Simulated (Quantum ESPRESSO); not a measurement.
# BaF2 (Frankdicksonite): third-order response, part 2 of 2

Which lines does BaF2 (Frankdicksonite) show in Raman and infrared spectra?

Quantum ESPRESSO 8.0 development, patched; DFT LDA, scalar-relativistic, plane waves, PseudoDojo norm-conserving pseudopotentials.

So far. Step 2 (A first look): A gap of 6.5 eV opens on this mesh, so the crystal is taken as an insulator; the start stands at -4.2 GPa. Step 4 (Self-consistent run for the response): The cell stands at -0.008 GPa, close enough for phonons. The relaxed cell has a = 6.060 Å (conventional setting).

## 5. Linear response at Γ

At q = 0 one unit cell holds all displacements; symmetry groups them into irreducible representations that are solved one by one. The response to a field gives ε∞ and the Born charges, which polar modes need. Third-order response adds the Raman tensors.

ph.in

```
phonons
 &inputph
    prefix='x',
    outdir='./tmp',
    fildyn='g.dyn',
    tr2_ph=1.0d-18,
    epsil=.true.,
    lraman=.true.,
    elop=.true.,
 /
0.000000000000 0.000000000000 0.000000000000
```

On the command line:

```
OMP_NUM_THREADS=1 mpirun -n 4 ph.x -nk 4 -in ph.in > ph.out
```

The program printed:

```text
[banners, grids, parts of the stress and lines that vanish by symmetry left out]
[banner, memory and clock lines left out]
Program PHONON v.8.0dev

[...]
(   1q-points):
[...]
Exchange-correlation= PW
                           (   1   4   0   0   0   0   0)
[...]
kinetic-energy cut-off    =      84.0000  Ry
     charge density cut-off    =     336.0000  Ry
     convergence threshold     =      1.0E-18
[...]
Exchange-correlation= PW
                           (   1   4   0   0   0   0   0)
[...]
q = (   0.0000000   0.0000000   0.0000000 )
     49 Sym.Ops. (with q -> -q+G )
     G cutoff =  558.0632  (  39189 G-vectors)     FFT grid: ( 48, 48, 48)
     number of k points=    29
[...]
Mode symmetry, O_h (m-3m)  point group:
[...]
Dielectric constant
[...]
End of electric fields calculation
          Dielectric constant in cartesian axis
          (       2.449198968       0.000000000       0.000000000 )
          (       0.000000000       2.449198968       0.000000000 )
          (       0.000000000       0.000000000       2.449198968 )
          Effective charges (d Force / dE) in cartesian axis without acoustic sum rule applied (asr)
           atom    1  Ba    Mean Z*:        2.61765
      Ex  (        2.61765        0.00000        0.00000 )
      Ey  (        0.00000        2.61765       -0.00000 )
      Ez  (        0.00000       -0.00000        2.61765 )
           atom    2  F     Mean Z*:       -1.30876
      Ex  (       -1.30876        0.00000       -0.00000 )
      Ey  (        0.00000       -1.30876       -0.00000 )
      Ez  (       -0.00000       -0.00000       -1.30876 )
           atom    3  F     Mean Z*:       -1.30876
      Ex  (       -1.30876       -0.00000        0.00000 )
      Ey  (       -0.00000       -1.30876       -0.00000 )
      Ez  (        0.00000       -0.00000       -1.30876 )
          Effective charges Sum: Mean:        0.00013
[...]
Effective charges (d Force / dE) in cartesian axis with asr applied:
           atom    1  Ba    Mean Z*:        2.61761
[...]
atom    2  F     Mean Z*:       -1.30880
[...]
atom    3  F     Mean Z*:       -1.30880
[...]
Dielectric constant from finite-differences
          (       2.449188440       0.000000000      -0.000000000 )
          (       0.000000000       2.449188440      -0.000000000 )
          (       0.000000000      -0.000000000       2.449188440 )
[...]
(      -0.000000000      -0.000000000      -0.000000000 )
          (      -0.000000000      -0.000000000      -0.000000000 )
          (      -0.000000000       0.000000000       0.000000000 )
          (       0.000000000      -0.000000000       0.000000000 )
          (       0.000000000      -0.000000000       0.000000000 )
          (      -0.000000000      -0.000000000       0.000000000 )
          (      -0.000000000      -0.000000000       0.000000000 )
          (      -0.000000000      -0.000000000      -0.000000000 )
[...]
(       0.000000000       0.000000000      -0.000000000 )
          (       0.119603599      -0.000000000      -0.000000000 )
          (      -0.000000000       0.119603599       0.000000000 )
          (       0.119603599      -0.000000000      -0.000000000 )
          (       0.000000000       0.000000000       0.000000000 )
[...]
Representation #   1 modes #   1   2   3
[...]
End of self-consistent calculation
     Convergence has been achieved
     Representation #   2 modes #   4   5   6
[...]
End of self-consistent calculation
     Convergence has been achieved
     Representation #   3 modes #   7   8   9
[...]
End of self-consistent calculation
     Convergence has been achieved
[...]
Dielectric constant in cartesian axis
          (       2.449198968       0.000000000       0.000000000 )
          (       0.000000000       2.449198968       0.000000000 )
          (       0.000000000       0.000000000       2.449198968 )
          Effective charges (d Force / dE) in cartesian axis without acoustic sum rule applied (asr)
           atom    1  Ba    Mean Z*:        2.61765
      Ex  (        2.61765        0.00000        0.00000 )
      Ey  (        0.00000        2.61765       -0.00000 )
      Ez  (        0.00000       -0.00000        2.61765 )
           atom    2  F     Mean Z*:       -1.30876
      Ex  (       -1.30876        0.00000       -0.00000 )
      Ey  (        0.00000       -1.30876       -0.00000 )
      Ez  (       -0.00000       -0.00000       -1.30876 )
           atom    3  F     Mean Z*:       -1.30876
      Ex  (       -1.30876       -0.00000        0.00000 )
      Ey  (       -0.00000       -1.30876       -0.00000 )
      Ez  (        0.00000       -0.00000       -1.30876 )
          Effective charges Sum: Mean:        0.00013
[...]
Effective charges (d Force / dE) in cartesian axis with asr applied:
           atom    1  Ba    Mean Z*:        2.61761
[...]
atom    2  F     Mean Z*:       -1.30880
[...]
atom    3  F     Mean Z*:       -1.30880
[...]
q = (    0.000000000   0.000000000   0.000000000 )
[...]
freq (    1) =      -0.033261 [THz] =      -1.109452 [cm-1]
     freq (    2) =      -0.033261 [THz] =      -1.109452 [cm-1]
     freq (    3) =      -0.033261 [THz] =      -1.109452 [cm-1]
     freq (    4) =       6.061257 [THz] =     202.181784 [cm-1]
     freq (    5) =       6.061257 [THz] =     202.181784 [cm-1]
     freq (    6) =       6.061257 [THz] =     202.181784 [cm-1]
     freq (    7) =       7.757515 [THz] =     258.762862 [cm-1]
     freq (    8) =       7.757515 [THz] =     258.762862 [cm-1]
     freq (    9) =       7.757515 [THz] =     258.762862 [cm-1]
[...]
Mode symmetry, O_h (m-3m)  point group:
     freq (   1-   3) =         -1.1  [cm-1]   --> T_1u G_15  G_4- I
     freq (   4-   6) =        202.2  [cm-1]   --> T_1u G_15  G_4- I
     freq (   7-   9) =        258.8  [cm-1]   --> T_2g G_25' G_5+ R
```

Elapsed: 26 min, on 4 MPI ranks of AMD EPYC (Zen 3), shared host; 1.7 h of CPU time.

Numbers from this step:

- miss of the charge sum rule: 1.30e-4 e
- largest acoustic frequency at the zone centre before the sum rule: -1.11 cm⁻¹
- highest optical zone-centre mode (no LO-TO term): 258.8 cm⁻¹
- lowest optical zone-centre mode: 202.2 cm⁻¹
- mean high-frequency dielectric constant: 2.449
- largest Born charge in size (third of the trace): 2.618 e

Born charge (rows field, columns displacement), before the sum rule (e), principal values of the symmetric part by kind of site:

```tsv
atom	atoms with these values	low	middle	high	mean
Ba1	1	2.62	2.62	2.62	2.62
F2	2	-1.31	-1.31	-1.31	-1.31
```

In full for Ba1:

```
2.62 0.00 0.00
0.00 2.62 0.00
0.00 0.00 2.62
```

High-frequency dielectric tensor:

```
2.45 0.00 0.00
0.00 2.45 0.00
0.00 0.00 2.45
```

The acoustic modes at Γ come out as far as 1.1 cm⁻¹ from zero, where they should vanish, a small numerical error; the Born charges miss their sum rule by 1.3e-4 e, which is good.

## 6. Zone-centre analysis

A rigid shift of the crystal must cost nothing, but grids and finite bases break this; the acoustic sum rule is imposed before the matrix is diagonalised again. With Born charges the intensities follow, and the static dielectric tensor.

dynmat.in

```
 &input
    fildyn='g.dyn',
    asr='simple',
    fileig='dynmat.eig',
    lperm=.true.,
 /
```

On the command line:

```
dynmat.x -in dynmat.in > dynmat.out
```

The program printed:

```text
[banner, memory and clock lines left out]
Program DYNMAT v.8.0dev

     Reading Dynamical Matrix from file g.dyn
     ...Force constants read
     ...epsilon and Z* read
     ...Raman cross sections read
     A direction for q was not specified:TO-LO splitting will be absent

     Polarizability (A^3 units)
     multiply by 0.674279 for Clausius-Mossotti correction (not under assume_isolated = 'mt')
         6.415970    0.000000    0.000000
         0.000000    6.415970    0.000000
         0.000000    0.000000    6.415970

     IR activities are in (D/A)^2/amu units
     Raman activities are in A^4/amu units
     multiply Raman by 0.206708 for Clausius-Mossotti correction (not under assume_isolated = 'mt')

# mode   [cm-1]    [THz]      IR          Raman   depol.fact
    1     -0.00   -0.0000    0.0000         0.0000    0.5034
    2     -0.00   -0.0000    0.0000         0.0000    0.7259
    3      0.00    0.0000    0.0000         0.0000    0.6615
    4    202.19    6.0616    5.3115         0.0000    0.6684
    5    202.19    6.0616    5.3115         0.0000    0.7320
    6    202.19    6.0616    5.3115         0.0000    0.6173
    7    258.77    7.7579    0.0000         2.2135    0.7500
    8    258.77    7.7579    0.0000         2.2135    0.7500
    9    258.77    7.7579    0.0000         2.2135    0.7500

Electronic dielectric permittivity tensor (relative, adimensional)
         2.449199    0.000000    0.000000
         0.000000    2.449199    0.000000
         0.000000    0.000000    2.449199

 ... with zone-center polar mode contributions
         7.429883    0.000000    0.000000
         0.000000    7.429883   -0.000000
         0.000000   -0.000000    7.429883

)
 **************************************************************************
```

Elapsed: 0.84 s, on 1 thread.

This step gave:

```yaml
mean_static_dielectric_constant: 7.430
```

Unit eigenvectors of the mass-weighted matrix after the sum rule; no LO-TO term. The modes at Γ (shares of kinetic energy by element, %):

```tsv
mode	frequency (cm⁻¹)	symmetry	Ba %	F %
1	0.0	acoustic	78	22
2	0.0	acoustic	78	22
3	0.0	acoustic	78	22
4	202.2	T1u	22	78
5	202.2	T1u	22	78
6	202.2	T1u	22	78
7	258.8	T2g	0	100
8	258.8	T2g	0	100
9	258.8	T2g	0	100
```

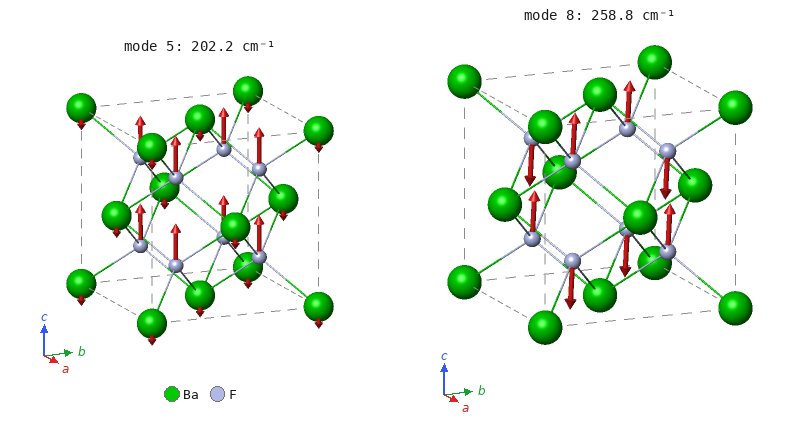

Displacement patterns of modes 5 and 8 at Γ; arrows are exaggerated. Some periodic images of atoms are drawn too.

Degenerate modes summed, no LO-TO term. Infrared lines, with heights relative to the strongest:

```tsv
position (cm⁻¹)	lines merged	label	IR intensity, relative
202	3	T1u	100
259	3	T2g	0.0
```

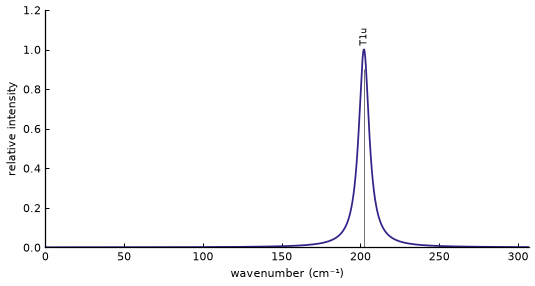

The infrared spectrum, broadened with Lorentzians of width 8 cm⁻¹; bars mark the lines.

Degenerate modes summed. Raman lines, with heights relative to the strongest:

```tsv
position (cm⁻¹)	lines merged	label	Raman activity, relative
202	3	T1u	0.0
259	3	T2g	100
```

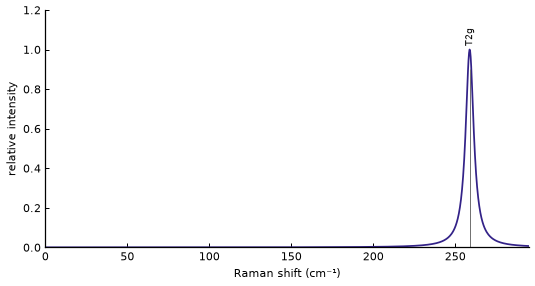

The Raman spectrum, broadened with Lorentzians of width 6 cm⁻¹; bars mark the lines.

Static dielectric tensor (ions relaxed, fixed cell):

```
7.43 0.00 0.00
0.00 7.43 0.00
0.00 0.00 7.43
```

The rule moves no optical mode by more than 0.1 cm⁻¹.

## 7. Sum rules set otherwise (asr crystal)

The rule can be imposed in more than one way; the choices should agree where the raw error is small.

dynmat.in

```
 &input
    fildyn='g.dyn',
    asr='crystal',
    fileig='dynmat.eig',
    lperm=.true.,
 /
```

On the command line:

```
dynmat.x -in dynmat.in > dynmat.out
```

The program printed:

```text
[banner, memory and clock lines left out]
Program DYNMAT v.8.0dev

     Reading Dynamical Matrix from file g.dyn
     ...Force constants read
     ...epsilon and Z* read
     ...Raman cross sections read
     Acoustic Sum Rule: || Z*(ASR) - Z*(orig)|| =    1.322906E-04
     Acoustic Sum Rule: ||dyn(ASR) - dyn(orig)||=    1.523498E-05
     A direction for q was not specified:TO-LO splitting will be absent

     Polarizability (A^3 units)
     multiply by 0.674279 for Clausius-Mossotti correction (not under assume_isolated = 'mt')
         6.415970    0.000000    0.000000
         0.000000    6.415970    0.000000
         0.000000    0.000000    6.415970

     IR activities are in (D/A)^2/amu units
     Raman activities are in A^4/amu units
     multiply Raman by 0.206708 for Clausius-Mossotti correction (not under assume_isolated = 'mt')

# mode   [cm-1]    [THz]      IR          Raman   depol.fact
    1     -0.00   -0.0000    0.0000         0.0000    0.6955
    2      0.00    0.0000    0.0000         0.0000    0.6701
    3      0.00    0.0000    0.0000         0.0000    0.4525
    4    202.19    6.0616    5.3115         0.0000    0.7477
    5    202.19    6.0616    5.3115         0.0000    0.7488
    6    202.19    6.0616    5.3115         0.0000    0.5961
    7    258.76    7.7575    0.0000         2.2135    0.7500
    8    258.76    7.7575    0.0000         2.2135    0.7500
    9    258.76    7.7575    0.0000         2.2135    0.7500

Electronic dielectric permittivity tensor (relative, adimensional)
         2.449199    0.000000    0.000000
         0.000000    2.449199    0.000000
         0.000000    0.000000    2.449199

 ... with zone-center polar mode contributions
         7.429955    0.000000    0.000000
         0.000000    7.429955    0.000000
         0.000000   -0.000000    7.429955
```

The job ended after 0.77 s (1 thread).

Numbers from this step:

```yaml
mean_static_dielectric_constant: 7.43
```

Zone-centre frequencies as printed; negative means imaginary. Modes:

```tsv
mode	frequency (cm⁻¹)
1	0
2	0
3	0
4	202.2
5	202.2
6	202.2
7	258.8
8	258.8
9	258.8
```

Against the first rule no mode moves by more than 0.1 cm⁻¹.

## 8. Sum rules set otherwise: a sum rule for molecules or wires on a crystal

This rule also removes rotations, which suits wires and not a crystal; it is tried to see the harm.

dynmat.in

```
 &input
    fildyn='g.dyn',
    asr='one-dim',
    fileig='dynmat.eig',
    lperm=.true.,
 /
```

On the command line:

```
dynmat.x -in dynmat.in > dynmat.out
```

The program printed:

```text
[banner, memory and clock lines left out]
Program DYNMAT v.8.0dev

     Reading Dynamical Matrix from file g.dyn
     ...Force constants read
     ...epsilon and Z* read
     ...Raman cross sections read
asr rotation axis in 1D system=    3
     For the rotational sum rules    1 atoms are taken in another cell, next to their neighbours
     Acoustic Sum Rule: || Z*(ASR) - Z*(orig)|| =    1.322906E-04
     Acoustic Sum Rule: ||dyn(ASR) - dyn(orig)||=    9.628139E-02
     Message from routine dynmat:
     WARNING: the charges keep any dipole. Ignore the strengths of the modes set to zero; with q typed a rigid rotation may get a frequency
     A direction for q was not specified:TO-LO splitting will be absent

     Polarizability (A^3 units)
     multiply by 0.674279 for Clausius-Mossotti correction (not under assume_isolated = 'mt')
         6.415970    0.000000    0.000000
         0.000000    6.415970    0.000000
         0.000000    0.000000    6.415970

     IR activities are in (D/A)^2/amu units
     Raman activities are in A^4/amu units
     multiply Raman by 0.206708 for Clausius-Mossotti correction (not under assume_isolated = 'mt')

# mode   [cm-1]    [THz]      IR          Raman   depol.fact
    1     -0.00   -0.0000    0.0000         0.0068    0.7500
    2     -0.00   -0.0000    0.0000         1.2751    0.7500
    3     -0.00   -0.0000    0.0000         0.9289    0.7500
    4      0.00    0.0000    0.0000         0.0028    0.7500
    5    202.19    6.0616    5.3115         0.0000    0.7500
    6    202.19    6.0616    5.3115         0.0000    0.7500
    7    202.19    6.0616    5.3115         0.0000    0.7500
    8    258.76    7.7575    0.0000         2.2135    0.7500
    9    258.76    7.7575    0.0000         2.2135    0.7500

Electronic dielectric permittivity tensor (relative, adimensional)
         2.449199    0.000000    0.000000
         0.000000    2.449199    0.000000
         0.000000    0.000000    2.449199

 ... with zone-center polar mode contributions
         7.429955   -0.000000   -0.000000
        -0.000000    7.429955    0.000000
         0.000000    0.000000    7.429955
```

The job ended after 0.82 s (1 thread).

The run ended normally, but on settings that are not sound.

The fault: a sum rule for molecules or wires on a crystal; 1 optical mode is projected out to zero frequency, as if it were a rotation.

For a crystal the rule has to be 'simple' or 'crystal'.

Zone-centre frequencies as printed; negative means imaginary. Modes:

```tsv
mode	frequency (cm⁻¹)
1	0
2	0
3	0
4	0
5	202.2
6	202.2
7	202.2
8	258.8
9	258.8
```

## 9. Modes along a direction of q (1 0 0)

A longitudinal polar mode sets up a macroscopic field that stiffens it; the term hangs on the direction from which q goes to zero.

dynmat.in

```
 &input
    fildyn='g.dyn',
    asr='simple',
    fileig='dynmat.eig',
    q(1)=1.0,
    q(2)=0.0,
    q(3)=0.0,
 /
```

On the command line:

```
dynmat.x -in dynmat.in > dynmat.out
```

The program printed:

```text
[banner, memory and clock lines left out]
Program DYNMAT v.8.0dev

     Reading Dynamical Matrix from file g.dyn
     ...Force constants read
     ...epsilon and Z* read
     ...Raman cross sections read

     Polarizability (A^3 units)
     multiply by 0.674279 for Clausius-Mossotti correction (not under assume_isolated = 'mt')
         6.415970    0.000000    0.000000
         0.000000    6.415970    0.000000
         0.000000    0.000000    6.415970

     IR activities are in (D/A)^2/amu units
     Raman activities are in A^4/amu units
     multiply Raman by 0.206708 for Clausius-Mossotti correction (not under assume_isolated = 'mt')

# mode   [cm-1]    [THz]      IR          Raman   depol.fact
    1     -0.00   -0.0000    0.0000         0.0000    0.7435
    2      0.00    0.0000    0.0000         0.0000    0.7245
    3      0.00    0.0000    0.0000         0.0000    0.4404
    4    202.19    6.0616    5.3115         0.0000    0.7076
    5    202.19    6.0616    5.3115         0.0000    0.7324
    6    258.77    7.7579    0.0000         2.2135    0.7500
    7    258.77    7.7579    0.0000         2.2135    0.7500
    8    258.77    7.7579    0.0000         2.2135    0.7500
    9    352.17   10.5577    5.3115         0.0000    0.6275

[end of the log left out, with the tail of the file of modes that dynmat.x writes under the same name]
```

Run time: 0.82 s. Hardware: 1 thread.

This step gave:

```yaml
highest_mode_moved_by_the_lo_to_term: 352.2 cm⁻¹
```

Zone-centre frequencies as printed; negative means imaginary. Modes:

```tsv
mode	frequency (cm⁻¹)
1	0
2	0
3	0
4	202.2
5	202.2
6	258.8
7	258.8
8	258.8
9	352.2
```

The field moves one mode, from 202 to 352 cm⁻¹; the others stay.

## 10. What came out

- space group after relaxation: Fm-3m
- volume per atom: 18.5 Å³
- gap on the k-mesh: 6.71 eV
- highest optical zone-centre mode (no LO-TO term): 258.8 cm⁻¹
- lowest optical zone-centre mode: 202.2 cm⁻¹
- highest mode moved by the LO-TO term: 352.2 cm⁻¹
- mean high-frequency dielectric constant: 2.45
- largest Born charge in size (third of the trace): 2.62 e
- mean static dielectric constant: 7.43
- imaginary optical modes at the zone centre (no q mesh in this session): none

**Reading.** The largest Raman activity of BaF2 (Frankdicksonite) lies at 259 cm⁻¹ and the strongest infrared line at 202 cm⁻¹ (transverse modes). At the LDA level the optical modes of BaF2 (Frankdicksonite) at the zone centre (no LO-TO term) run from 202 to 259 cm⁻¹. Along the directions run, the highest mode that the macroscopic field moves lies at 352 cm⁻¹. Lattice motion raises the mean dielectric constant from 2.449 to 7.430. The Born charge of Ba is 2.618 e against a formal charge of +2, somewhat above it. Of the 6 optical modes, 3 are infrared active alone and 3 are Raman active alone; inversion symmetry keeps the two sets apart. These are harmonic frequencies at zero temperature: anharmonic shifts and linewidths and thermal expansion are left out. Spin-orbit coupling is left out, which can matter for the heavy elements here. The build is a development version in which the Raman tensors of release 7.5 are mended; dynmat.x leaves out the electro-optic term of LO lines.

[Host names and launcher messages were left out of these logs when they were recorded.]

[Logs are printed without paths, hosts, clocks, repeated set-up lines and the standing remarks that a program may print on its own settings, such as how far it seeks lower states.]

[Hosts, paths, dates, database ids (printed as entryN), source tags and the programs' standing remarks are cut or masked in the printed files.]
